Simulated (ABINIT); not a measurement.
# Band structure of MgTe

MgTe in the cubic space group F4̄3m; a = 6.464 Å. The plot shows bands computed with LDA in ABINIT (a plane-wave cutoff of 1034 eV). Dots are the computed points. Zero is the top of the valence band.

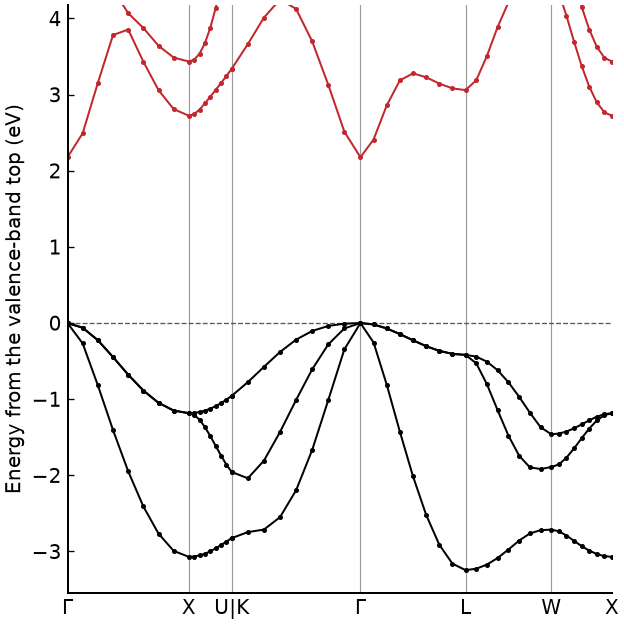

Both band edges lie at Γ on this path. The smallest gap on the path, 2.18 eV, is a vertical one to within 0.01 eV. The top valence bands (3 of them) reach down to −3.2 eV. Gaps from LDA tend to fall short of measured ones, often by a third or more. No spin–orbit coupling is included, which for Te changes the bands noticeably. This is not the usual form of MgTe, which has the space group P6₃mc.

| point | highest filled (eV) | lowest empty (eV) | difference (eV) |
| --- | --- | --- | --- |
| Γ | 0.00 | 2.18 | 2.18 |
| X | −1.18 | 2.72 | 3.91 |
| U | −0.96 | 3.34 | 4.30 |
| K | −0.96 | 3.34 | 4.30 |
| L | −0.42 | 3.06 | 3.48 |
| W | −1.46 | 4.48 | 5.94 |

Some of these levels lie outside the frame of the plot.

Wall times in the study that this comes from, which may hold more runs than are used here (ABINIT, LDA, MgTe, 2 atoms, cutoff 38 Ha), all on 4 MPI ranks of Arm Neoverse V2, shared host:

| run | k-mesh | wall time |
| --- | --- | --- |
| SCF | 6×6×6 | 10 s |
| bands | – | 13 s |

Each time is that of one step. Some steps read the files of earlier runs, which need not all be listed here.
